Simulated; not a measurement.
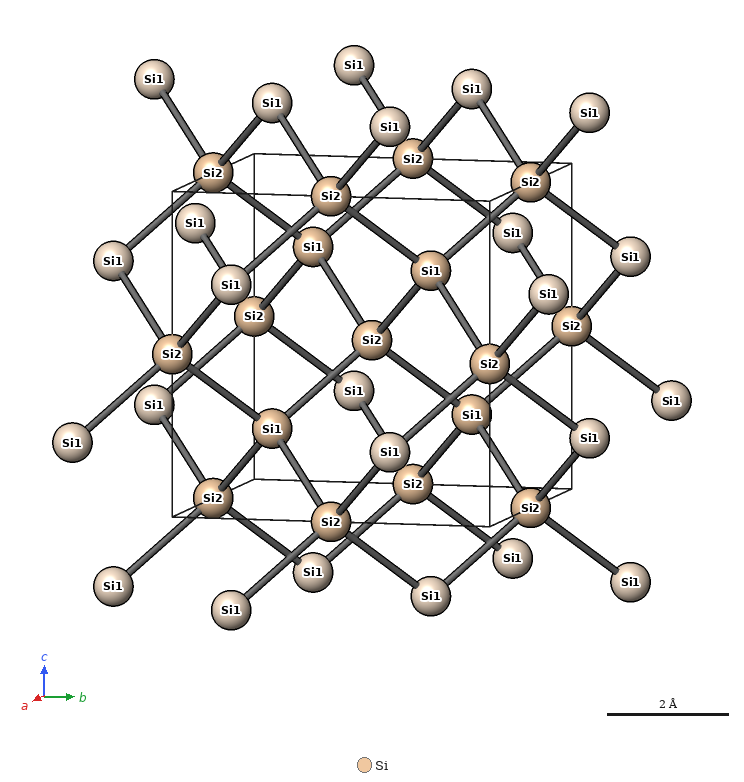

**Figure 1.** The input geometry (ball-and-stick view of the cell 4 times as large as that of the calculation, set on its symmetry axes, seen slightly off an axis; neighbours outside the cell are drawn fainter; atoms are numbered from 1 in the order of the input). Near neighbours in the crystal (not all of them lie inside the picture): Si has 4 Si at 2.35 Å.

Run report: Si, single-point calculation

The run: single-point calculation of Si (2 atoms in the cell). Method and program: DFT LDA, scalar-relativistic, plane waves, PAW, no spin polarisation.

The structure derives from an entry of the Crystallography Open Database. Figures and captions count atoms from 1; the log counts them from 0 in places.

### The input
```yaml
crystal:
  lattice:
    - [0.0, 2.71356, 2.71356]
    - [2.71356, 0.0, 2.71356]
    - [2.71356, 2.71356, 0.0]
  atoms:
    - { symbol: Si, position: [0.75, 0.75, 0.75] }
    - { symbol: Si, position: [0.5, 0.5, 0.5] }
basis:
  ecutwfc: 420
kpoints:
  mp_grid: { grid: [6, 6, 6] }
hamiltonian:
  xc: lda
scf:
  occupations: { method: gaussian, width: 0.1 }
output:
  forces: true
  stress: true
  eigenvalues: true
```

Command:
```bash
dft run input.yaml --threads 1 --pin off --max-ram 3072MiB --backend cpu --events-out ev --progress --plain --runs-dir out
```

### What the program printed
```
Engine: dft, aarch64-unknown-linux-gnu
Pseudopotentials: kind: paw
Pseudopotential: Si, paw, valence charge 4, recommended cutoff 420 eV (normal), Si.paw
Functional definition: SPW92
  exchange = slater_x
  correlation = pw_c
Crystal: 2 atoms, lattice volume = 39.962 Å³
Basis set: ecut = 420 eV, 749 PW (Γ)
Bands: 8, of which v1, the nominal top of the filled ones, is band 4 counted from 1 (3 counted from 0)
Symmetry: 48 space group operations
Space group: Fd-3m (ITA 227), of the structure as read, at distance tolerance 3.4e-5 Å
k-points: 16 of 216
Non-local potential: Si, projectors of the file, l = 0: 2, l = 1: 2, l = 2: 2
PAW form: soft (Blöchl's): semilocal exchange-correlation on the pseudo side does not see the compensation charge
PAW frozen core: Si, regenerated for the run's functional, and the local potential with it (the file was generated under x = pbe(κ = 0.804, μ = 0.2195149727645171), c = pbe(β = 0.06672455060314922))
PAW one-centre angular grid: Si, 110 points (default); XC on 64 Gauss nodes
Initial density: superposition of atomic densities (neutral atoms: chi_scale 0, normalization atom), corrected by the library's trained network
Initial wavefunctions: pseudopotential atomic-orbital guess
Functional: x = slater, c = lda
SCF iter   1: F=—  HF=-1217.269346 eV  |F-HF|=—  |Δ(HF+E_count)|=         —  Δρ=4.02e-3  dr2=3.91e-3  ethr=1.77e-3  ⟨swp⟩=5.6  Hψ=1095  notcnv=0
preconditioner: auto → none  [insulator: Δε(μ)=0.609 eV  Ē_g=9.419 eV  σ=0.100 eV  W_gap=1.00  n_scr=8 (ndim 8)  ℏωp=16.6 eV  f_vac=0.000  D(μ)=0.00/eV (n_scr^D=0)  ε∞_Penn≈4.1]
SCF iter   2: F=—  HF=-1217.268638 eV  |F-HF|=—  |Δ(HF+E_count)|=   7.08e-4  Δρ=1.86e-3  dr2=7.99e-4  ethr=4.89e-5  ⟨swp⟩=1.4  Hψ=275  notcnv=0
SCF iter   3: F=—  HF=-1217.268467 eV  |F-HF|=—  |Δ(HF+E_count)|=   1.71e-4  Δρ=9.39e-5  dr2=2.73e-6  ethr=9.99e-6  ⟨swp⟩=1.6  Hψ=158  notcnv=0
SCF iter   4: F=—  HF=-1217.268468 eV  |F-HF|=—  |Δ(HF+E_count)|=   1.44e-6  Δρ=1.74e-5  dr2=1.18e-7  ethr=3.41e-8  ⟨swp⟩=2.2  Hψ=193  notcnv=0
iter 5 did not close the SCF: its close was put off for the readings that it lacked (scf_convergence_deferred on its scf_iter line)
SCF iter   5: F=-1217.268468 eV  HF=-1217.268468 eV  |F-HF|=2.47e-9  |Δ(HF+E_count)|=   3.97e-8  Δρ=5.32e-6  dr2=7.20e-9  ethr=1.48e-9  ⟨swp⟩=2.0  Hψ=192  notcnv=0
SCF iter   6: F=-1217.268468 eV  HF=-1217.268468 eV  |F-HF|=4.55e-13  |Δ(HF+E_count)|=   1.65e-9  Δρ=1.39e-7  dr2=3.58e-12  ethr=9.00e-11  ⟨swp⟩=1.4  Hψ=394  notcnv=0
SCF 1 converged in 6 iterations: F = -1217.268468 eV  dr2 = 3.58e-12
  greatest PAW one-centre occupation: 0.638 electrons in one spin orbital (limit 2), on the Si atom at site 1 (counted from 0), in its partial waves of l = 0
```

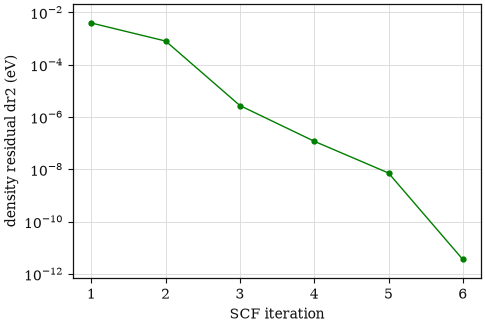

**Figure 2.** Convergence of the self-consistent field: density residual dr2 against the SCF iteration. The residual falls at every step.

```
SCF converged after 6 iterations
Free energy (F): -1217.268468 eV
Harris-Foulkes:  -1217.268468 eV  (|F-HF|=4.55e-13)
Internal energy: -1217.268468 eV  (E = F + TS)
E sigma→0 (E₀):  -1217.268468 eV
Entropy (-TS):   -0.000000 eV (-0.000 meV/atom)
Fermi energy:    6.371924 eV
--- Per-component energies (eV) ---
  E_band       = 8.020556
  E_kinetic    = 81.109190
  E_local      = -56.843846  (includes V_loc(G=0)·N_el)
  E_nonlocal   = 54.047701
  E_hartree    = 14.911421
  E_xc         = -109.646444
  E_vxc        = -94.311755  (∫ρ·V_xc dr)
  E_paw        = -972.332598  (= ΣΔE_a)
  E_vpaw       = -5.803596  (= ΣTr[D̂ρ^β])
  E_aug_tail   = 0.000011  (compensation charges beyond the density's cutoff)
  E_ewald      = -228.682563
  E_core_change = 0.168661  (= ΣΔE_core)
  E_smearing   = -0.000000  (= −TS)
  E_closure    = 0.000000  (closes the sum)
  Σ components = -1217.268468   (vs F -1217.268468, Δ=0.00e0)
--- Forces (eV/Å), atoms counted from 1 ---
  atom   1  Si    -0.00000000    -0.00000000    -0.00000000
  atom   2  Si     0.00000000    -0.00000000    -0.00000000
  max |Σ_I F_I| component: 3.70e-17 eV/Å
--- Stress (GPa, compression-positive) ---
       -1.237646       0.000000       0.000000
        0.000000      -1.237646      -0.000000
        0.000000      -0.000000      -1.237646
  P = ⅓ Tr σ = -1.2376 GPa (-12.376 kbar)
--- Band table (eV; the first three rows and the last of 16) ---
  k-point 0: bands = ["-5.9003", "6.0804", "6.0804", "6.0804", "8.6034", "8.6034", "8.6034", "9.2831"]
  k-point 1: bands = ["-5.5384", "3.6783", "5.6283", "5.6283", "8.3378", "9.2507", "9.2507", "11.3986"]
  k-point 2: bands = ["-4.5196", "0.7183", "5.0795", "5.0795", "7.7320", "9.5412", "9.5412", "13.7581"]
  k-point 15: bands = ["-1.6269", "-1.6269", "2.4041", "2.4041", "8.7385", "8.7385", "12.7614", "12.7614"]
```

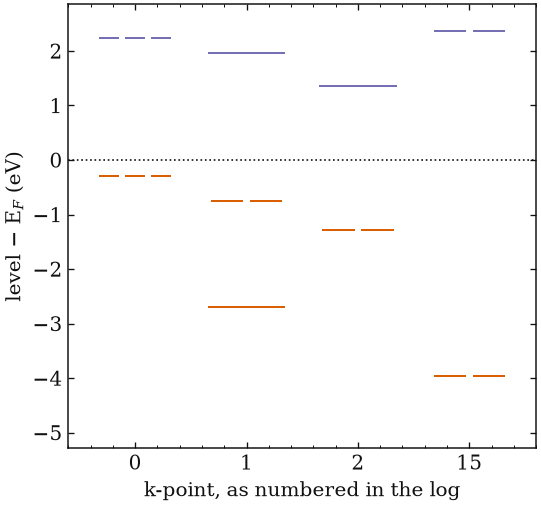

**Figure 3.** Kohn–Sham levels near the Fermi level (dotted) at the few k-points that the log prints; levels within 0.02 eV of each other stand side by side. Among these points the highest filled and lowest empty levels are 1.65 eV apart; the gap on the full mesh, 0.60 eV, has an edge at a point that isn't printed.

### Key numbers

```json
{"quantity": "outcome", "value": "converged"}
{"quantity": "space group (tolerance 0.01 Å)", "value": "Fd-3m (227)"}
{"quantity": "electrons treated", "value": "8"}
{"quantity": "free energy", "value": "−1217.2685 eV"}
{"quantity": "Fermi energy", "value": "6.372 eV"}
{"quantity": "gap on the k-point mesh", "value": "0.60 eV"}
{"quantity": "pressure", "value": "−1.24 GPa"}
{"quantity": "largest force (length of the vector)", "value": "under 0.001 eV/Å"}
{"quantity": "hardware", "value": "1 thread of Arm Neoverse V1, 24 GiB of memory available, shared host"}
{"quantity": "wall time", "value": "1 s"}
{"quantity": "peak memory", "value": "0.24 GiB"}
```
